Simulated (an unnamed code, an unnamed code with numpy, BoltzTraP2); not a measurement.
# GaP: Seebeck coefficient, 600 K against p-type doping, fitted and tested on a withheld row

System: GaP, 1 Ga and 1 P in the cell, space group F-43m. Cell as run: a = 3.854, b = 3.854, c = 3.854 Å, angles 60.0, 60.0, 60.0°, 2 atoms. From the study “GaP: band edges, effective masses and transport”.

Method: DFT LDA, scalar-relativistic, plane waves, PAW (unnamed code). Settings shared by all rows: cutoff 420 eV, Gaussian occupations. The valence top is 3-fold degenerate, so holes have several branches whose masses depend on direction. Spin–orbit coupling, left out here, would split a branch off, which lowers the hole density of states and the p-type Seebeck coefficient. Semilocal functionals usually give gaps that are too small, and light masses that are too light along with them. Spin–orbit coupling is left out, which can shift and split bands of the heavier elements. The cell is held at the given size, where this functional leaves a pressure of -2.7 GPa; gaps, masses and elastic constants belong to that cell.

Boltzmann transport in rigid bands with a constant relaxation time, without phonon drag. Mean of the diagonal.

Results; the value marked ? is withheld:

```
p-type doping (cm⁻³)  Seebeck coefficient, 600 K (μV/K)
            1.000e17                              827.5
            1.000e18                              629.1
            3.000e18                              534.5
            1.000e19                                  ?
            3.000e19                              337.1
            1.000e20                              236.0
            3.000e20                              150.0
            1.000e21                               80.0
```

**Question.** What Seebeck coefficient, 600 K should the row at p-type doping = 1.000e19 cm⁻³ hold? Fit a suitable law to the other rows.

**Law.** For a non-degenerate semiconductor the Seebeck coefficient moves by (k/e) ln 10 = 198 μV/K for each decade of carriers, a straight line in log10 n. Only rows with |S| over 200 μV/K (a picked bound, near the onset of degeneracy) and past any maximum of |S| are used. In symbols, S = c0 + c1 log10 n, with Seebeck coefficient, 600 K in μV/K.

**Fit.** Least squares on 5 rows: the means are 18.5908 for log10 n and 512.84 for the value; the sums about the means are Sxx = 5.66383 and Sxy = -1117.58. So c1 = Sxy/Sxx = -197.318 and c0 = 512.84 − c1 × 18.5908 = 4181.14.

```csv
p-type doping (cm⁻³),log10 n,computed,fit,computed − fit
1.000e17,17,827.5,826.73,0.77
1.000e18,18,629.1,629.42,-0.32
3.000e18,18.477,534.5,535.30,-0.80
3.000e19,19.477,337.1,337.98,-0.88
1.000e20,20,236.0,234.78,1.22
```

The slope is -197 μV/K a decade, 99 % of the non-degenerate 198.

**Prediction.** At p-type doping = 1.000e19 cm⁻³, log10 n = 19, so the law predicts 432.10 μV/K. The computed value is 431.0 μV/K, 1.10 below the prediction (0.3 % of it). The row lies between fitted rows, so this is an interpolation. The miss is 1.3 times the rms residual of the fit, 0.85.

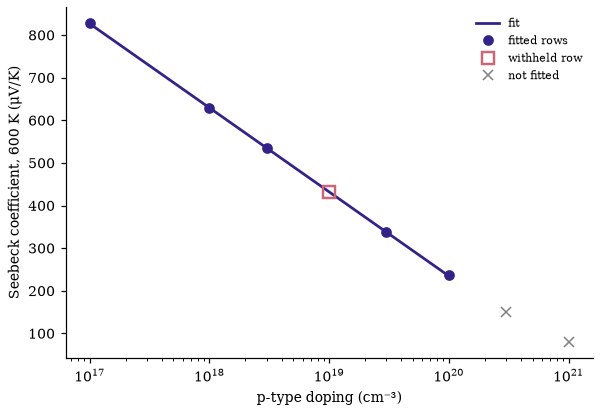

The rows, the fitted law and the withheld row.

Measured cost of this study's runs, whether or not they are used above (unnamed code, LDA, GaP, 2 atoms, cutoff 420 eV), all on 4 threads of Arm Neoverse V1, shared host:

| run | k-mesh | dense mesh | runs | wall time |
| --- | --- | --- | --- | --- |
| SCF | 6×6×6 | – | 1 | 0.49 s |
| SCF | 8×8×8 | – | 1 | 0.86 s |
| SCF, dense-mesh levels and bands, from a saved state | 8×8×8 | 20×20×20 | 1 | 3.9 s |
| SCF and states at listed k-points, from a saved state | 8×8×8 | – | 3 | 1 to 3.1 s each |

[Launcher and loader lines and one remark on files are left out of these logs.]

[Logs are printed without paths, hosts, clocks, repeated set-up lines and the standing remarks that a program may print on its own settings, such as how far it seeks lower states.]

[Hosts, paths, dates, database ids (printed as entryN), source tags and the programs' standing remarks are cut or masked in the printed files.]
